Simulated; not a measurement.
# Phonons of SiC (Moissanite, P6_3mc) against volume, part 2 of 2

Aim: how do the optical modes of SiC (Moissanite, P6_3mc) move with volume?

DFT LDA, scalar-relativistic, plane waves, PAW; PAW set soft_1.

So far, mean high-frequency dielectric constant: step 5 (modes at rest) 7.01.

### 6. Relaxation of a member: 1.06 times the volume at rest

The cell is set to 1.06 times the volume at rest, and shape and atoms relax at that volume.

Contents of input.yaml:

```yaml
crystal:
  lattice:
    - [3.1160195629, 0.0, 0.0]
    - [-1.5580097815, 2.6985521001, 0.0]
    - [0.0, 0.0, 5.1154982324]
  atoms:
    - { symbol: C, position: [0.3333333333, 0.6666666667, 0.3804304593] }
    - { symbol: C, position: [0.6666666667, 0.3333333333, 0.8804304593] }
    - { symbol: Si, position: [0.3333333333, 0.6666666667, 0.0045695407] }
    - { symbol: Si, position: [0.6666666667, 0.3333333333, 0.5045695407] }
kpoints:
  mp_grid: { grid: [12, 12, 6] }
hamiltonian:
  xc: lda
  pseudopotentials: { kind: paw, paw: { folder: soft_1 }, xc_functional: pbe }
scf:
  occupations: { method: fixed }
output:
  forces: true
  stress: true
  eigenvalues: true
relax:
  adjacent_minimum: "off"
  f_tol: 0.001
  max_steps: 60
  cell: { stress_tol: 0.01, fix: [volume] }
```

Command:

```console
$ dft run input.yaml --threads 4 --pin off --max-ram 16384MiB --backend cpu --events-out ev --progress --plain --runs-dir out
```

Numbers of over 12 decimals in the logs are rounded to 6 here.

What it wrote:

```text
[...]
Crystal: 4 atoms, lattice volume = 43.015 Å³
Basis set: ecut = 420 eV, 833 PW (Γ)
Bands: 12, of which v1, the nominal top of the filled ones, is band 8 counted from 1 (7 counted from 0)
Symmetry: 12 space group operations
[...]
k-points: 76 of 864 (time reversal used)
[...]
--- Relaxed structure (4 steps of the walk, 4 accepted, 1 SCFs on fresh bases) ---
[...]
cell:  # Å, volume = 43.0149 Å³
    - [3.115860, 2.886615036572221e-11, 0]
    - [-1.557930, 2.698414, 0]
    - [0, 0, 5.116022]
  atoms:
    - { symbol: C, position: [0.333333, 0.666667, 0.380448] }
    - { symbol: C, position: [0.666667, 0.333333, 0.880448] }
    - { symbol: Si, position: [0.333333, 0.666667, 0.0045517] }
    - { symbol: Si, position: [0.666667, 0.333333, 0.504552] }
[key lines of the parts left out:]
SCF converged after 4 iterations
Free energy (F): -1704.305768 eV
Fermi energy:    8.904860 eV
P = ⅓ Tr σ = -12.0005 GPa (-120.005 kbar)
```

The job ended after 2.6 s (4 threads of Intel Xeon 6975P-C (Granite Rapids), shared host; peak memory 0.41 GiB; 9.5 s of CPU time).

Little changed from the start: no atom moved by 0.005 Å and no cell edge by 0.1 %.

This step gave:

```yaml
pressure: -12.00 GPa
gap_on_the_k_mesh: 2.232 eV
volume_per_atom: 10.75 Å³
```

The largest force component left is 0.0080 meV/Å, at a pressure of -12.00 GPa.

### 7. Modes of this member: 1.06 times the volume at rest

The zone-centre modes follow for 1.06 times the volume at rest, with the response to a field.

input.yaml, the sections that differ from step 6:

```yaml
crystal:
  lattice:
    - [3.1158601144, 0.0, 0.0]
    - [-1.5579300572, 2.6984140137, 0.0]
    - [0.0, 0.0, 5.1160217984]
  atoms:
    - { symbol: C, position: [0.3333333333, 0.6666666667, 0.3804483041] }
    - { symbol: C, position: [0.6666666667, 0.3333333333, 0.8804483041] }
    - { symbol: Si, position: [0.3333333333, 0.6666666667, 0.0045516959] }
    - { symbol: Si, position: [0.6666666667, 0.3333333333, 0.5045516959] }
output:
  eigenvalues: true
phonons:
  method: dfpt
  dielectric: true
  rigid_motions: translations
# kpoints, hamiltonian, scf: as in step 6
# relax: removed
```

What it wrote:

```text
[...]
Crystal: 4 atoms, lattice volume = 43.015 Å³
Basis set: ecut = 420 eV, 833 PW (Γ), exchange–correlation on 48×48×72 points (8 copies of the dense FFT grid, shifted against one another)
Bands: 12, of which v1, the nominal top of the filled ones, is band 8 counted from 1 (7 counted from 0)
Symmetry: 12 space group operations
k-points: 242 of 864 (irreducible under 2 space group operations, time reversal used)
[...]
SCF iter   1: F=—  HF=-1707.177738 eV  |F-HF|=—  |Δ(HF+E_count)|=         —  Δρ=1.30e-1  dr2=9.03e0  ethr=3.10e-3  ⟨swp⟩=4.2  Hψ=16912  notcnv=0  defer=420
[...]
SCF iter   9: F=-1704.305769 eV  HF=-1704.305769 eV  |F-HF|=1.82e-12  |Δ(HF+E_count)|=  3.15e-10  Δρ=8.89e-8  dr2=2.32e-12  ethr=1.00e-12  ⟨swp⟩=9.0  Hψ=21190  notcnv=0
SCF 1 converged in 9 iterations: F = -1704.305769 eV  dr2 = 2.32e-12
[...]
Bands: 9, of which v1, the nominal top of the filled ones, is band 8 counted from 1 (7 counted from 0)
k-points: 126 of 864 (irreducible under 4 space group operations, time reversal used)
[...]
Eigensolver: Dense (126 Hₖ)
SCF iter   1: F=—  HF=-1704.305275 eV  |F-HF|=—  |Δ(HF+E_count)|=         —  Δρ=1.32e-4  dr2=1.46e-6  ethr=1.00e-1
[...]
SCF iter   3: F=-1704.305276 eV  HF=-1704.305276 eV  |F-HF|=4.63e-8  |Δ(HF+E_count)|=   1.87e-7  Δρ=1.80e-5  dr2=7.43e-8  ethr=2.01e-9
SCF 1 converged in 3 iterations: F = -1704.305276 eV  dr2 = 7.43e-8
[...]
SCF converged after 9 iterations
Free energy (F): -1704.305769 eV
[...]
Internal energy: -1704.305769 eV  (E = F + TS)
E sigma→0 (E₀):  -1704.305769 eV
Fermi energy:    8.904861 eV
[...]
--- Band table (eV; the first three rows and the last of 242) ---
  k-point 0: bands = [... 4 lower, 7.6100, 8.7958, 8.9049, 8.9049, 13.3426, 14.6900, 15.2461, 15.2461]
  k-point 1: bands = [... 4 lower, 7.6843, 8.0686, 8.8032, 8.8032, 13.4650, 15.2277, 15.3016, 15.3016]
  k-point 2: bands = [... 4 lower, 7.8952, 7.8952, 8.5382, 8.5382, 13.8270, 15.1410, 15.5191, 15.5191]
  k-point 241: bands = [... 4 lower, 4.4063, 4.4063, 6.8822, 6.8822, 13.5274, 13.5274, 15.5223, 15.5223]
[...]
ASR residual: 5.004e-5 → 0.000e0 eV/Å²; symmetrization residual: 5.885e-7 eV/Å²
  ASR residual per site (eV/Å²): 5.00e-5 5.00e-5 1.10e-5 1.10e-5
[...]
ε∞ (high-frequency dielectric tensor):
        7.047851    -0.000000     0.000000
       -0.000000     7.047851     0.000000
        0.000000     0.000000     7.410052
  ε⁰ (static dielectric tensor: ions relaxed, cell fixed):
       10.441886    -0.000000     0.000000
       -0.000000    10.441886    -0.000000
        0.000000    -0.000000    11.633308
  ε⁰ − ε∞ (ionic part):
        3.394035    -0.000000     0.000000
       -0.000000     3.394035    -0.000000
        0.000000    -0.000000     4.223255
[...]
Born effective charges Z* (e; rows j = field, columns β = displacement):
    site 0:
        -2.64827    0.00000    0.00000
         0.00000   -2.64827   -0.00000
        -0.00000   -0.00000   -2.84025
    site 1:
        -2.64827    0.00000   -0.00000
         0.00000   -2.64827    0.00000
         0.00000   -0.00000   -2.84025
    site 2:
         2.64827   -0.00000   -0.00000
        -0.00000    2.64827    0.00000
         0.00000    0.00000    2.84025
    site 3:
         2.64827   -0.00000    0.00000
        -0.00000    2.64827   -0.00000
         0.00000   -0.00000    2.84025
  Z* charge neutrality: 1.400e-3 e pre-enforcement
  solved inside a basis spanned on kpoints, on 12×12×6 k-points, its susceptibility summed on 16×16×10: ε∞ is read to err by 2.2e-2, Z* by 1.1e-2 e (field_mesh: kpoints solves on kpoints); Z* is corrected for what the basis lacks
  optical modes at Γ without the LO–TO term, one row a degenerate level:
      ω (cm⁻¹)  modes    IR ((D/Å)²/amu)
        259.30      2             0.0000
        565.17      1             0.0000
        709.52      2             0.0000
        720.73      1            44.2437
        749.62      2            76.9295
        786.66      1             0.0000
  optical modes at Γ + LO–TO along q̂ = [1.0000, 0.0000, 0.0000]:
      ω (cm⁻¹)  modes    IR ((D/Å)²/amu)
        259.30      2             0.0000
        565.17      1             0.0000
        709.52      2             0.0000
        720.73      1            44.2437
        749.62      1            38.4647
        786.66      1             0.0000
        912.44      1            38.4647
  optical modes at Γ + LO–TO along q̂ = [0.0000, 1.0000, 0.0000]:
      ω (cm⁻¹)  modes    IR ((D/Å)²/amu)
        259.30      2             0.0000
        565.17      1             0.0000
        709.52      2             0.0000
        720.73      1            44.2437
        749.62      1            38.4647
        786.66      1             0.0000
        912.44      1            38.4647
  optical modes at Γ + LO–TO along q̂ = [0.0000, 0.0000, 1.0000]:
      ω (cm⁻¹)  modes    IR ((D/Å)²/amu)
        259.30      2             0.0000
        565.17      1             0.0000
        709.52      2             0.0000
        749.62      2            76.9295
        786.66      1             0.0000
        903.05      1            44.2437
```

Run time: 17 s. Hardware: 4 threads; peak memory 0.8 GiB.

Numbers from this step:

| Item | Value |
| --- | --- |
| sum-rule residual before enforcement | 5.00e-5 eV/Å² |
| miss of the charge sum rule | 0.001400 e |
| estimated error of the dielectric tensor | 0.02229 |
| estimated error of the Born charges | 0.01101 e |
| highest optical zone-centre mode (no LO-TO term) | 786.7 cm⁻¹ |
| lowest optical zone-centre mode | 259.3 cm⁻¹ |
| mean high-frequency dielectric constant | 7.169 |
| largest Born charge in size (third of the trace) | -2.712 e |
| mean static dielectric constant | 10.84 |
| highest mode moved by the LO-TO term | 912.4 cm⁻¹ |

Without the LO-TO term. Patterns of degenerate modes are one choice out of their space. Modes at Γ, with each element's share of the kinetic energy:

```tsv
mode	frequency (cm⁻¹)	symmetry	C %	Si %
1	0.0	acoustic	30	70
2	0.0	acoustic	30	70
3	0.0	acoustic	30	70
4	259.3	E2	26	74
5	259.3	E2	26	74
6	565.2	B1	1	99
7	709.5	E2	74	26
8	709.5	E2	74	26
9	720.7	A1	70	30
10	749.6	E1	70	30
11	749.6	E1	70	30
12	786.7	B1	99	1
```

Transverse modes. Infrared lines, with heights relative to the strongest:

```tsv
position (cm⁻¹)	label	relative intensity
259	E2	0.0
565	B1	0.0
710	E2	0.0
721	A1	58
750	E1	100
787	B1	0.0
```

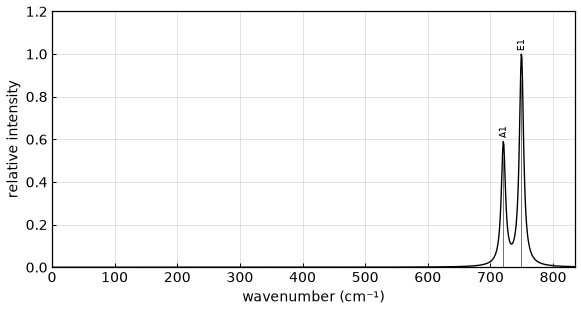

The infrared spectrum, broadened with Lorentzians of width 8 cm⁻¹; bars mark the lines.

Without the LO-TO term the lowest optical mode is real, 259 cm⁻¹, and the highest lies at 786.7 cm⁻¹.

Between step 5 and this run (volume ratio 1.06) the value for the mean high-frequency dielectric constant moves from 7.01 to 7.17 (+2 %).

### 8. A member of the series: 0.9 times the volume at rest

The cell is set to 0.9 times the volume at rest, and shape and atoms relax at that volume.

input.yaml, the sections that differ from step 7:

```yaml
crystal:
  lattice:
    - [2.9516744123, 0.0, 0.0]
    - [-1.4758372062, 2.5562250247, 0.0]
    - [0.0, 0.0, 4.8404755788]
  atoms:
    - { symbol: C, position: [0.3333333333, 0.6666666667, 0.3803872372] }
    - { symbol: C, position: [0.6666666667, 0.3333333333, 0.8803872372] }
    - { symbol: Si, position: [0.3333333333, 0.6666666667, 0.0046127628] }
    - { symbol: Si, position: [0.6666666667, 0.3333333333, 0.5046127628] }
output:
  forces: true
  stress: true
  eigenvalues: true
relax:
  adjacent_minimum: "off"
  f_tol: 0.001
  max_steps: 60
  cell: { stress_tol: 0.01, fix: [volume] }
# kpoints, hamiltonian, scf: as in step 7
# phonons: removed
```

What it wrote:

```text
[...]
Crystal: 4 atoms, lattice volume = 36.522 Å³
Basis set: ecut = 420 eV, 701 PW (Γ)
Bands: 12, of which v1, the nominal top of the filled ones, is band 8 counted from 1 (7 counted from 0)
Symmetry: 12 space group operations
[...]
k-points: 76 of 864 (time reversal used)
[...]
--- Relaxed structure (4 steps of the walk, 4 accepted, 1 SCFs on fresh bases) ---
[...]
cell:  # Å, volume = 36.5221 Å³
    - [2.951913, 2.8869932843207698e-11, 0]
    - [-1.475956, 2.556432, 0]
    - [0, 0, 4.839694]
  atoms:
    - { symbol: C, position: [0.333333, 0.666667, 0.380395] }
    - { symbol: C, position: [0.666667, 0.333333, 0.880395] }
    - { symbol: Si, position: [0.333333, 0.666667, 0.00460524] }
    - { symbol: Si, position: [0.666667, 0.333333, 0.504605] }
[key lines of the parts left out:]
SCF converged after 4 iterations
Free energy (F): -1704.055037 eV
Fermi energy:    11.047247 eV
P = ⅓ Tr σ = 29.7672 GPa (297.672 kbar)
```

The job ended after 2.3 s (4 threads; peak memory 0.41 GiB; 8.3 s of CPU time).

Little changed from the start: no atom moved by 0.005 Å and no cell edge by 0.1 %.

Numbers from this step:

- pressure: 29.77 GPa
- gap on the k-mesh: 1.940 eV
- volume per atom: 9.131 Å³

The largest force component left is 0.074 meV/Å, at a pressure of 29.77 GPa.

### 9. Modes of this member: 0.9 times the volume at rest

The zone-centre modes follow for 0.9 times the volume at rest, with the response to a field.

input.yaml, the sections that differ from step 8:

```yaml
crystal:
  lattice:
    - [2.951912862, 0.0, 0.0]
    - [-1.475956431, 2.5564315282, 0.0]
    - [0.0, 0.0, 4.8396936021]
  atoms:
    - { symbol: C, position: [0.3333333333, 0.6666666667, 0.3803947596] }
    - { symbol: C, position: [0.6666666667, 0.3333333333, 0.8803947596] }
    - { symbol: Si, position: [0.3333333333, 0.6666666667, 0.0046052404] }
    - { symbol: Si, position: [0.6666666667, 0.3333333333, 0.5046052404] }
output:
  eigenvalues: true
phonons:
  method: dfpt
  dielectric: true
  rigid_motions: translations
# kpoints, hamiltonian, scf: as in step 8
# relax: removed
```

What it wrote:

```text
[...]
Crystal: 4 atoms, lattice volume = 36.522 Å³
Basis set: ecut = 420 eV, 701 PW (Γ), exchange–correlation on 40×40×72 points (8 copies of the dense FFT grid, shifted against one another)
Bands: 12, of which v1, the nominal top of the filled ones, is band 8 counted from 1 (7 counted from 0)
Symmetry: 12 space group operations
k-points: 242 of 864 (irreducible under 2 space group operations, time reversal used)
[...]
optical modes at Γ + LO–TO along q̂ = [1.0000, 0.0000, 0.0000]:
      ω (cm⁻¹)  modes    IR ((D/Å)²/amu)
[...]
optical modes at Γ + LO–TO along q̂ = [0.0000, 1.0000, 0.0000]:
      ω (cm⁻¹)  modes    IR ((D/Å)²/amu)
[...]
optical modes at Γ + LO–TO along q̂ = [0.0000, 0.0000, 1.0000]:
      ω (cm⁻¹)  modes    IR ((D/Å)²/amu)
[...]
881.88      2             0.0000
        903.27      2            84.1252
        951.63      1             0.0000
       1078.10      1            48.8560
[key lines of the parts left out:]
SCF converged after 8 iterations
Free energy (F): -1704.055038 eV
Fermi energy:    11.047246 eV
```

Run time: 14 s. Hardware: 4 threads; peak memory 0.75 GiB.

This step gave:

```yaml
sum_rule_residual_before_enforcement: 1.30e-4 eV/Å²
miss_of_the_charge_sum_rule: 8.93e-4 e
estimated_error_of_the_dielectric_tensor: 0.02117
estimated_error_of_the_born_charges: 0.01147 e
highest_optical_zone_centre_mode_no_lo_to_term: 951.6 cm⁻¹
lowest_optical_zone_centre_mode: 251.0 cm⁻¹
mean_high_frequency_dielectric_constant: 6.790
largest_born_charge_in_size_third_of_the_trace: -2.841 e
mean_static_dielectric_constant: 10.05
highest_mode_moved_by_the_lo_to_term: 1088 cm⁻¹
```

Without the LO-TO term. Patterns of degenerate modes are one choice out of their space. The modes at Γ (shares of kinetic energy by element, %):

```tsv
mode	frequency (cm⁻¹)	symmetry	C %	Si %
1	0.0	acoustic	30	70
2	0.0	acoustic	30	70
3	0.0	acoustic	30	70
4	251.0	E2	27	73
5	251.0	E2	27	73
6	654.2	B1	1	99
7	870.0	A1	70	30
8	881.9	E2	73	27
9	881.9	E2	73	27
10	903.3	E1	70	30
11	903.3	E1	70	30
12	951.6	B1	99	1
```

Transverse modes. Lines of the infrared spectrum (strongest = 100):

```tsv
position (cm⁻¹)	label	relative intensity
251	E2	0.0
654	B1	0.0
870	A1	58
882	E2	0.0
903	E1	100
952	B1	0.0
```

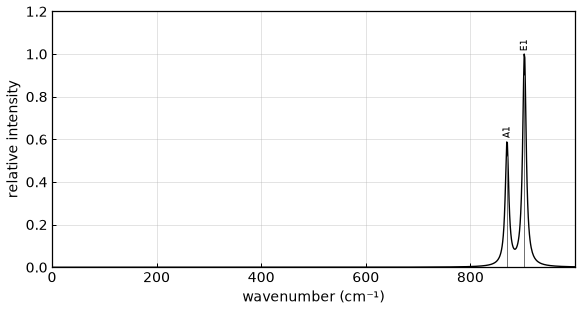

The infrared spectrum, broadened with Lorentzians of width 8 cm⁻¹; bars mark the lines.

Without the LO-TO term the lowest optical mode is real, 251 cm⁻¹, and the highest lies at 951.6 cm⁻¹.

For the mean high-frequency dielectric constant, step 5 gave 7.01; this run, with volume ratio 0.9, gives 6.79 (-3 %).

### 10. The series together

The members are set side by side, also those not shown above.

Each row is one cell with its response, relaxed at fixed volume as far as symmetry leaves anything free; energies are extrapolated to zero smearing, and E0 is that at rest; the axis is the Cartesian z axis of the cell; shape and atoms are relaxed in each cell where symmetry leaves them free. State of the crystal along the series:

```tsv
volume ratio	V (Å³/atom)	pressure (GPa)	E - E0 (meV/atom)	first cell vector (Å)	third cell vector (Å)	gap on mesh (eV)	ε∞ along the axis	ε∞ across the axis, mean	ε0 along the axis	ε0 across the axis, mean	largest Born charge in size, a third of the trace (e)	top mode with the field, highest of q along x, y and z (cm⁻¹)
0.9	9.13	29.77	86.59	2.952	4.84	1.94	7.037	6.666	10.81	9.677	2.841	1088
0.92	9.333	22.59	53.52	2.973	4.876	1.98	7.073	6.706	10.9	9.768	2.825	1063
0.94	9.536	16.09	29.09	2.995	4.912	2.02	7.112	6.748	11	9.86	2.808	1039
0.96	9.739	10.2	12.5	3.015	4.947	2.058	7.154	6.793	11.09	9.954	2.792	1016
0.98	9.942	4.851	3.025	3.036	4.982	2.095	7.199	6.839	11.2	10.05	2.776	994
0.99	10.04	2.367	0.7506	3.046	4.999	2.113	7.222	6.863	11.25	10.1	2.768	983.1
1	10.14	0.001228	0	3.056	5.016	2.132	7.244	6.892	11.3	10.15	2.76	972.4
1.02	10.35	-4.397	2.828	3.076	5.05	2.166	7.298	6.939	11.41	10.24	2.744	951.8
1.04	10.55	-8.385	10.97	3.096	5.083	2.2	7.353	6.992	11.52	10.34	2.728	931.8
1.06	10.75	-12	23.91	3.116	5.116	2.232	7.41	7.048	11.63	10.44	2.712	912.4
```

Without the LO-TO term; each mode is tracked from rest by its pattern, and modes that stay within 0.3 cm⁻¹ of each other stand once; shape and atoms are relaxed in each cell where symmetry leaves them free. Modes:

```tsv
V (Å³/atom)	mode 4 E2 (cm⁻¹)	mode 6 B1 (cm⁻¹)	mode 7 E2 (cm⁻¹)	mode 9 A1 (cm⁻¹)	mode 10 E1 (cm⁻¹)	mode 12 B1 (cm⁻¹)
9.13	251	654.2	881.9	870	903.3	951.6
9.333	252.9	643.4	857.2	848.6	881.1	927.4
9.536	254.6	632.5	833.5	828.1	859.9	904.3
9.739	256	621.5	810.7	808.4	839.5	882.2
9.942	257.1	610.5	788.9	789.5	820	861.1
10.04	257.6	604.9	778.3	780.3	810.6	851
10.14	258	599.3	767.9	771.3	801.3	841.1
10.35	258.6	588.1	747.7	753.8	783.4	822
10.55	259	576.7	728.2	736.9	766.1	803.9
10.75	259.3	565.2	709.5	720.7	749.6	786.7
```

From cubic fits (parabolas where under five rows exist) of ln ω and P against ln V through the rows within about 4 % of rest: γ = −d ln ω / d ln V and dω/dP = γ ω / B. Slopes at rest:

```tsv
mode	fitted frequency at rest (cm⁻¹)	Grüneisen parameter γ	dω/dP (cm⁻¹/GPa)
mode 4 E2	258	-0.15	-0.16
mode 6 B1	599.3	0.93	2.43
mode 7 E2	767.9	1.34	4.46
mode 9 A1	771.3	1.16	3.87
mode 10 E1	801.3	1.14	3.97
mode 12 B1	841.1	1.16	4.24
```

### 11. What came out

```yaml
members: 10
highest_optical_zone_centre_mode_no_lo_to_term_at_rest: 841.1 cm⁻¹
bulk_modulus_at_rest: 231 GPa
mode_7_e2_gamma: 1.34
mode_9_a1_gamma: 1.16
mode_10_e1_gamma: 1.14
mode_12_b1_gamma: 1.16
```

What this shows: The series spans -12.0 to 29.8 GPa, and the slope at rest gives a bulk modulus of 231 GPa. Among the modes in the table of slopes γ runs from -0.15 (mode 4 E2) to 1.34 (mode 7 E2). A negative γ means that the mode softens under pressure. ε∞ along z is 7.24 at rest, with d ln ε∞ / d ln V = 0.34. One k mesh and one cutoff serve the ground states and modes of all volumes; the field response picks its own mesh. These are harmonic frequencies at zero temperature: anharmonic shifts, linewidths and thermal expansion are left out. The PAW files were made for PBE; the program adapts parts of them to the functional of the run, but their partial waves stay those of PBE, an approximation that was not tested in this session. Only the zone centre was solved, so an instability at another wavevector cannot show here.

[Logs are printed without paths, hosts, clocks, repeated set-up lines and the standing remarks that a program may print on its own settings, such as how far it seeks lower states.]

[Hosts, paths, dates, database ids (printed as entryN), source tags and the programs' standing remarks are cut or masked in the printed files.]
